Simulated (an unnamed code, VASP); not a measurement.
**Mn3Si in two plane-wave programs**

Wanted: the spread between two codes on one cell, functional and k mesh. The cell comes out of the VASP series on this material, whose earlier steps may have relaxed, scaled or displaced it; both programs get it as it stands.

Method: plane waves, with VASP 6.6.1 beside it; relaxation of cell and atoms at PBEsol and relaxation of cell and atoms at PBEsol with D3(BJ), in the unnamed code.

## Step 1: Set-up

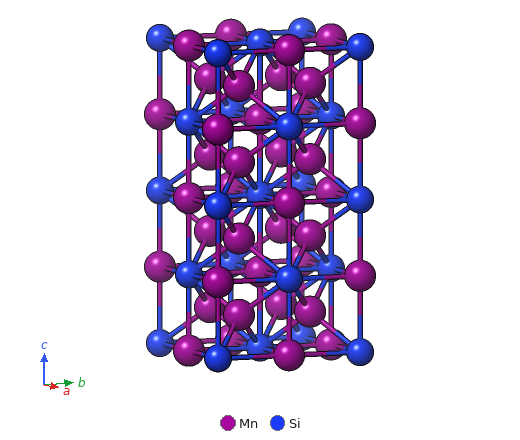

The starting structure, seen slightly off an axis (manganese purple, silicon blue). 1×1×2 cells are drawn. This picture shows the conventional cell, with its axes. Some periodic images of atoms are drawn too.

Structure file:

```cif
data_structure
_symmetry_space_group_name_H-M 'P 1'
_symmetry_Int_Tables_number 1
_cell_length_a 3.9352
_cell_length_b 3.9352
_cell_length_c 3.9352
_cell_angle_alpha 60.000
_cell_angle_beta 60.000
_cell_angle_gamma 60.000
_cell_volume 43.09
loop_
_atom_site_label
_atom_site_type_symbol
_atom_site_fract_x
_atom_site_fract_y
_atom_site_fract_z
_atom_site_occupancy
Mn1 Mn 0.75000 0.75000 0.75000 1
Mn2 Mn 0.25000 0.25000 0.25000 1
Mn3 Mn 0.50000 0.50000 0.50000 1
Si4 Si 0.00000 0.00000 0.00000 1
```

## Step 2: unnamed code: relaxation of cell and atoms, PBEsol

The unnamed code runs on its default PAW (the set named soft_2) files.

The relaxed volume is the usual yardstick between codes: its relative difference is about their pressure difference at one cell divided by the bulk modulus.

Contents of input.yaml:

```yaml
crystal:
  lattice:
    - [0.0, 2.7826019526, 2.7826019526]
    - [2.7826019526, 0.0, 2.7826019526]
    - [2.7826019526, 2.7826019526, 0.0]
  atoms:
    - { symbol: Mn, position: [0.75, 0.75, 0.75], spin: 4.0 }
    - { symbol: Mn, position: [0.25, 0.25, 0.25], spin: -4.0 }
    - { symbol: Mn, position: [0.5, 0.5, 0.5], spin: 4.0 }
    - { symbol: Si, position: [0.0, 0.0, 0.0] }
hamiltonian:
  xc: pbesol
  pseudopotentials: { kind: paw }
magnetization:
  spin_polarized: true
kpoints:
  mp_grid: { grid: [12, 12, 12] }
scf:
  occupations: { method: methfessel_paxton, width: 0.15 }
relax:
  f_tol: 0.01
  max_steps: 60
  cell: { stress_tol: 0.05 }
output:
  forces: true
  stress: true
```

Command:

```sh
dft run input.yaml --threads 4 --pin off --max-ram 9216MiB --backend cpu --events-out ev --progress --plain --runs-dir out
```

Numbers of over 12 decimals in the logs are rounded to 6 here.

Log:

```text
Engine: dft, aarch64-unknown-linux-gnu
Pseudopotentials: kind: paw
Pseudopotential: Mn, paw, valence charge 15, recommended cutoff 420 eV (normal), Mn.paw
Pseudopotential: Si, paw, valence charge 4, recommended cutoff 420 eV (normal), Si.paw
Functional definition: PBEsol
  exchange = pbesol_x
  correlation = pbesol_c
Crystal: 4 atoms, lattice volume = 43.091 Å³
Basis set: ecut = 420 eV, 869 PW (Γ), exchange–correlation on 54×54×54 points (8 copies of the dense FFT grid, shifted against one another)
Bands: 37, of which v1, the nominal top of the filled ones, is band 25 counted from 1 (24 counted from 0)
Symmetry: 24 space group operations
Space group: F-43m (ITA 216), of the structure as read, at distance tolerance 3.5e-5 Å
Magnetic group: BNS 216.74 (UNI 1576), of the structure as read, at distance tolerance 3.5e-5 Å
k-points: 72 of 1728 (time reversal used)
Non-local potential: Mn, projectors of the file, l = 0: 3, l = 1: 2, l = 2: 3, l = 3: 1
Non-local potential: Si, projectors of the file, l = 0: 2, l = 1: 2, l = 2: 2
PAW form: soft (Blöchl's): semilocal exchange-correlation on the pseudo side does not see the compensation charge
PAW frozen core: Mn, regenerated for the run's functional, and the local potential with it (the file was generated under x = pbe(κ = 0.804, μ = 0.219515), c = pbe(β = 0.066725))
PAW frozen core: Si, regenerated for the run's functional, and the local potential with it (the file was generated under x = pbe(κ = 0.804, μ = 0.219515), c = pbe(β = 0.066725))
PAW one-centre angular grid: Mn, 590 points (default); XC on 64 Gauss nodes
PAW one-centre angular grid: Si, 110 points (default); XC on 64 Gauss nodes
Initial density: superposition of atomic densities (chi_scale 0.1, normalization cell)
Starting moments: Σ|m| = 12 μB on 3 of 4 sites
Initial wavefunctions: pseudopotential atomic-orbital guess
Functional: x = pbesol(κ = 0.804, μ = 0.123457), c = pbesol(β = 0.046)
SCF iter   1: F=—  HF=-12223.475319 eV  |F-HF|=—  |Δ(HF+E_count)|=         —  Δρ=1.04e-1 (↑1.04e-1 ↓1.01e-1)  dr2=3.90e0  dr2_m=3.00e0  M=3.071 μB ∫|m|=9.028 μB  β_m=0.30  ethr=3.10e-3  ⟨swp⟩=5.2  Hψ=19504  notcnv=0  defer=6
Mixer restart at iter 1: flushing history
preconditioner: auto → Kerker (q_TF=auto, 2.787 Å⁻¹)  [metal: Δε(μ)=0.004 eV  Ē_g=9.150 eV  σ=0.150 eV  W_gap=0.02  n_scr=14 (ndim 8)  ℏωp=28.3 eV  f_vac=0.000  D(μ)=4.91/eV (n_scr^D=64)]
spin=Collinear: Kerker preconditioning applied to the charge; magnetization (m = ρ↑ − ρ↓) channel mixes plain (no charge-response kernel on spin).
SCF iter   2: F=—  HF=-12223.183617 eV  |F-HF|=—  |Δ(HF+E_count)|=   2.92e-1  Δρ=6.56e-2 (↑6.41e-2 ↓6.56e-2)  dr2=5.16e-1  dr2_m=1.52e0  M=3.019 μB ∫|m|=8.868 μB  β_m=0.49  ethr=3.10e-3  ⟨swp⟩=3.1  Hψ=9605  notcnv=0  defer=747
SCF iter   3: F=—  HF=-12226.439277 eV  |F-HF|=—  |Δ(HF+E_count)|=    3.26e0  Δρ=5.08e-2 (↑4.74e-2 ↓5.08e-2)  dr2=1.63e-1  dr2_m=9.26e-1  M=2.794 μB ∫|m|=7.906 μB  β_m=0.75  ethr=1.05e-3  ⟨swp⟩=2.3  Hψ=7186  notcnv=0  defer=747
SCF iter   4: F=—  HF=-12229.988262 eV  |F-HF|=—  |Δ(HF+E_count)|=         —  Δρ=1.45e-1 (↑1.45e-1 ↓1.25e-1)  dr2=2.82e-1  dr2_m=7.15e0  M=1.394 μB ∫|m|=3.820 μB  β_m=0.75  ethr=3.32e-4  ⟨swp⟩=2.1  Hψ=9028  notcnv=0  defer=763
Mixer restart at iter 4: flushing history
SCF iter   5: F=—  HF=-12229.424856 eV  |F-HF|=—  |Δ(HF+E_count)|=   5.63e-1  Δρ=6.65e-2 (↑5.71e-2 ↓6.65e-2)  dr2=1.54e-1  dr2_m=1.47e0  M=1.241 μB ∫|m|=3.440 μB  β_m=0.87  ethr=3.32e-4  ⟨swp⟩=2.8  Hψ=10504  notcnv=0  defer=778
SCF iter   6: F=—  HF=-12229.590646 eV  |F-HF|=—  |Δ(HF+E_count)|=   1.66e-1  Δρ=4.94e-2 (↑4.94e-2 ↓2.44e-2)  dr2=9.60e-1  dr2_m=2.84e-1  M=1.141 μB ∫|m|=2.977 μB  β_m=0.70  ethr=3.14e-4  ⟨swp⟩=3.0  Hψ=11514  notcnv=0  defer=784
SCF iter   7: F=—  HF=-12229.280133 eV  |F-HF|=—  |Δ(HF+E_count)|=   3.11e-1  Δρ=9.42e-3 (↑9.42e-3 ↓8.69e-3)  dr2=8.07e-3  dr2_m=2.87e-2  M=1.127 μB ∫|m|=3.399 μB  β_m=0.85  ethr=3.14e-4  ⟨swp⟩=3.0  Hψ=10922  notcnv=0  defer=788
SCF iter   8: F=—  HF=-12229.283649 eV  |F-HF|=—  |Δ(HF+E_count)|=   3.52e-3  Δρ=5.38e-3 (↑2.79e-3 ↓5.38e-3)  dr2=1.32e-2  dr2_m=2.53e-3  M=1.108 μB ∫|m|=3.460 μB  β_m=0.71  ethr=1.65e-5  ⟨swp⟩=2.0  Hψ=10536  notcnv=0  defer=794
[...]
iteration 12: the input's own smearing fills from here on; a Gaussian of 0.15 eV has filled iterations ahead of it
[...]
SCF iter  20: F=-12229.255961 eV  HF=-12229.255961 eV  |F-HF|=6.81e-8  |Δ(HF+E_count)|=   2.37e-8  S|Δr|=    0.00e0  Δρ=1.01e-5 (↑1.01e-5 ↓5.12e-6)  dr2=7.65e-8  dr2_m=6.87e-9  M=1.059 μB ∫|m|=3.585 μB  ethr=2.04e-10  ⟨swp⟩=3.1  Hψ=17373  notcnv=0
SCF 1 converged in 20 iterations: F = -12229.255961 eV  dr2 = 7.65e-8
  greatest PAW one-centre occupation: 1.001 electrons in one spin orbital (limit 2), on the Mn atom at site 2 (counted from 0), in its partial waves of l = 1
relax step   1: F+E_penalty+E_count = -12229.25596052 eV  Δ(F+E_penalty+E_count) = +0.000e0 eV  max|allowed force component| = 7.402e-17 eV/Å  Δτ_max = 0.0000 Å  P = -0.031 GPa  Ω = 43.091 Å³  (20 SCF iters, dr2 threshold 1.00e-7 eV, accepted)
Initial density: handed on by an earlier stage of this run
Starting moments: Σ|m| = 12 μB on 3 of 4 sites; this step starts from the density that it was given
Initial wavefunctions: pseudopotential atomic-orbital guess (no wavefunctions were taken with the density)
iter 1 solved again at ethr=2.26e-7 eV; its pass at ethr=3.10e-3 eV (dr2=1.11e-4 eV) is discarded
SCF iter   1: F=—  HF=-12229.255958 eV  |F-HF|=—  |Δ(HF+E_count)|=         —  Δρ=1.06e-5 (↑1.06e-5 ↓5.16e-6)  dr2=8.34e-8  dr2_m=7.34e-9  M=1.059 μB ∫|m|=3.585 μB  β_m=0.30  ethr=2.26e-7  ⟨swp⟩=3.1  Hψ=33278  notcnv=0
eigensolver tolerance schedule: the retry pair's looser diagonalisation over-reported the residual by 1325.66 of it (diagonalisation noise at 0.11 of the residual, at the tolerance the schedule requests for it); recorded, not acted on — ethr = c·dr2/N_el stays at c = 1.0e-1
preconditioner: auto → Kerker (q_TF=auto, 2.787 Å⁻¹)  [metal: Δε(μ)=0.013 eV  Ē_g=8.257 eV  σ=0.150 eV  W_gap=0.07  n_scr=14 (ndim 8)  ℏωp=28.3 eV  f_vac=0.000  D(μ)=3.96/eV (n_scr^D=58)]
spin=Collinear: Kerker preconditioning applied to the charge; magnetization (m = ρ↑ − ρ↓) channel mixes plain (no charge-response kernel on spin).
SCF iter   2: F=—  HF=-12229.255961 eV  |F-HF|=—  |Δ(HF+E_count)|=   2.78e-6  S|Δr|=    0.00e0  Δρ=1.33e-5 (↑1.33e-5 ↓8.55e-6)  dr2=2.16e-7  dr2_m=2.97e-9  M=1.059 μB ∫|m|=3.585 μB  β_m=0.30  ethr=1.70e-10  ⟨swp⟩=2.3  Hψ=8567  notcnv=0
SCF iter   3: F=—  HF=-12229.255961 eV  |F-HF|=—  |Δ(HF+E_count)|=   1.00e-8  S|Δr|=    0.00e0  Δρ=3.23e-6 (↑3.23e-6 ↓1.81e-6)  dr2=2.22e-9  dr2_m=1.80e-9  M=1.059 μB ∫|m|=3.585 μB  β_m=0.51  ethr=1.70e-10  ⟨swp⟩=1.0  Hψ=5330  notcnv=0
SCF iter   4: F=—  HF=-12229.255961 eV  |F-HF|=—  |Δ(HF+E_count)|=   1.42e-9  S|Δr|=    0.00e0  Δρ=1.66e-6 (↑1.66e-6 ↓7.50e-7)  dr2=1.36e-9  dr2_m=2.82e-10  M=1.059 μB ∫|m|=3.585 μB  β_m=0.50  ethr=4.54e-12  ⟨swp⟩=1.8  Hψ=6603  notcnv=0
SCF iter   5: F=—  HF=-12229.255961 eV  |F-HF|=—  |Δ(HF+E_count)|=  4.98e-10  S|Δr|=    0.00e0  Δρ=3.09e-6 (↑3.09e-6 ↓1.90e-6)  dr2=1.16e-8  dr2_m=2.56e-10  M=1.059 μB ∫|m|=3.585 μB  β_m=0.34  ethr=2.78e-12  ⟨swp⟩=2.4  Hψ=7475  notcnv=0  recentre
SCF iter   6: F=—  HF=-12229.255961 eV  |F-HF|=—  |Δ(HF+E_count)|=  5.20e-10  S|Δr|=    0.00e0  Δρ=8.51e-7 (↑8.51e-7 ↓6.13e-7)  dr2=3.61e-10  dr2_m=1.36e-10  M=1.059 μB ∫|m|=3.585 μB  β_m=0.48  ethr=2.78e-12  ⟨swp⟩=2.0  Hψ=5873  notcnv=0
SCF iter   7: F=—  HF=-12229.255961 eV  |F-HF|=—  |Δ(HF+E_count)|=  6.91e-11  S|Δr|=    0.00e0  Δρ=6.33e-7 (↑6.33e-7 ↓1.60e-7)  dr2=1.23e-10  dr2_m=5.23e-11  M=1.059 μB ∫|m|=3.585 μB  β_m=0.74  ethr=1.00e-12  ⟨swp⟩=1.0  Hψ=5328  notcnv=0
SCF iter   8: F=-12229.255961 eV  HF=-12229.255961 eV  |F-HF|=1.82e-11  |Δ(HF+E_count)|=  3.64e-12  S|Δr|=    0.00e0  Δρ=1.94e-7 (↑1.24e-7 ↓1.94e-7)  dr2=2.42e-11  dr2_m=5.87e-12  M=1.059 μB ∫|m|=3.585 μB  ethr=1.00e-12  ⟨swp⟩=3.0  Hψ=17690  notcnv=0
the starting moments were not kept: 1 of 3 ended reversed and 2 kept their direction, counting a site from 0.1 of the cell's largest site moment. The largest reversed, site 0 (counted from 0, in the order of the report's site_moments_mub), started with +4.0 μB and closes at -5.9e-1 μB in its sphere.
SCF 2 converged in 8 iterations: F = -12229.255961 eV  dr2 = 2.42e-11
relax step   2: F+E_penalty+E_count = -12229.25596058 eV  Δ(F+E_penalty+E_count) = -6.745e-8 eV  max|allowed force component| = 8.095e-17 eV/Å  Δτ_max = 0.0000 Å  P = -0.031 GPa  Ω = 43.091 Å³  stress off target by 3.14e-2 GPa  SCF on the basis re-selected at this cell (its energy is not comparable with the rows above)  (8 SCF iters)
basis re-selected at this cell: Δ(F+E_penalty+E_count) = -6.745e-8 eV, ΔP = -0.000 GPa vs the last step (what re-selecting the basis moved, of the pressure what is left beyond the Pulay correction that the steps carried, after the strain that the cell walked since its last selection, with what the two solves' SCF thresholds leave and, on support functions, any second-order correction that the steps lacked; it is no m [...]
SCF converged after 8 iterations
Stability not checked: this state was not tested for a lower state beside it, because cold or Methfessel-Paxton smearing, or corrected tetrahedra, fill the levels in a way that the test cannot read (fill_not_monotonic; see scf.lower_state_search)
Magnetization: 1.0590 μB (25.0295 up, 23.9705 down)
Absolute magnetization: 3.5854 μB (∫|ρ↑−ρ↓|, with the PAW one-centre terms)
Spin contamination: 1.0035 ħ² per cell (⟨S²⟩ above its minimum at these occupations)
Per-site moments (μB) at R_I (Å): [(-0.589303, 0.994044), (-0.589303, 0.994044), (2.161399, 0.994044), (0.029692, 0.994044)]
Free energy (F): -12229.255961 eV
Harris-Foulkes:  -12229.255961 eV  (|F-HF|=1.82e-11)
Internal energy: -12229.255429 eV  (E = F + TS)
E sigma→0 (E₀):  -12229.255828 eV
Entropy (-TS):   -0.000532 eV (-0.133 meV/atom)
Fermi energy:    18.774309 eV
--- Per-component energies (eV) ---
  E_band       = -486.383758
  E_kinetic    = 976.467233
  E_local      = -5491.353830  (includes V_loc(G=0)·N_el)
  E_nonlocal   = 744.803088
  E_hartree    = 2333.204138
  E_xc         = -403.196990
  E_vxc        = -495.269639  (∫ρ·V_xc dr)
  E_paw        = -4304.708689  (= ΣΔE_a)
  E_vpaw       = -887.438838  (= ΣTr[D̂ρ^β])
  E_aug_tail   = -0.000021  (compensation charges beyond the density's cutoff)
  E_ewald      = -6085.010868
  E_core_change = 0.540512  (= ΣΔE_core)
  E_smearing   = -0.000532  (= −TS)
  E_closure    = -0.000000  (closes the sum)
  Σ components = -12229.255961   (vs F -12229.255961, Δ=0.00e0)
--- Forces (eV/Å), atoms counted from 1 ---
  atom   1  Mn    -0.00000000     0.00000000     0.00000000
  atom   2  Mn     0.00000000    -0.00000000    -0.00000000
  atom   3  Mn     0.00000000    -0.00000000     0.00000000
  atom   4  Si    -0.00000000     0.00000000    -0.00000000
  max |Σ_I F_I| component: 9.25e-18 eV/Å
--- Stress (GPa, compression-positive) ---
       -0.031385       0.000000       0.000000
        0.000000      -0.031385      -0.000000
        0.000000      -0.000000      -0.031385
  P = ⅓ Tr σ = -0.0314 GPa (-0.314 kbar)
--- Relaxed structure (1 steps of the walk, 1 accepted, 1 SCFs on fresh bases) ---
  F+E_penalty+E_count = -12229.25596058 eV   max|allowed force component| = 8.095e-17 eV/Å   (the final SCF, on the basis selected at the relaxed cell)
  cell:  # Å, volume = 43.0907 Å³
    - [0.0, 2.7826019526, 2.7826019526]
    - [2.7826019526, 0.0, 2.7826019526]
    - [2.7826019526, 2.7826019526, 0.0]
  atoms:
    - { symbol: Mn, position: [0.750000, 0.750000, 0.750000] }
    - { symbol: Mn, position: [0.250000, 0.250000, 0.250000] }
    - { symbol: Mn, position: [0.500000, 0.500000, 0.500000] }
    - { symbol: Si, position: [0.0, 0.0, 0.0] }
```

It took 22 s on 4 threads of Arm Neoverse V1, shared host; peak memory 0.56 GiB.

(Continued in part 2 of 3.)

[Lines on the potential files, build, host, timing and source positions are cut from VASP's logs without a mark.]

[Logs are printed without paths, hosts, clocks, repeated set-up lines and the standing remarks that a program may print on its own settings, such as how far it seeks lower states.]

[Hosts, paths, dates, database ids (printed as entryN), source tags and the programs' standing remarks are cut or masked in the printed files.]
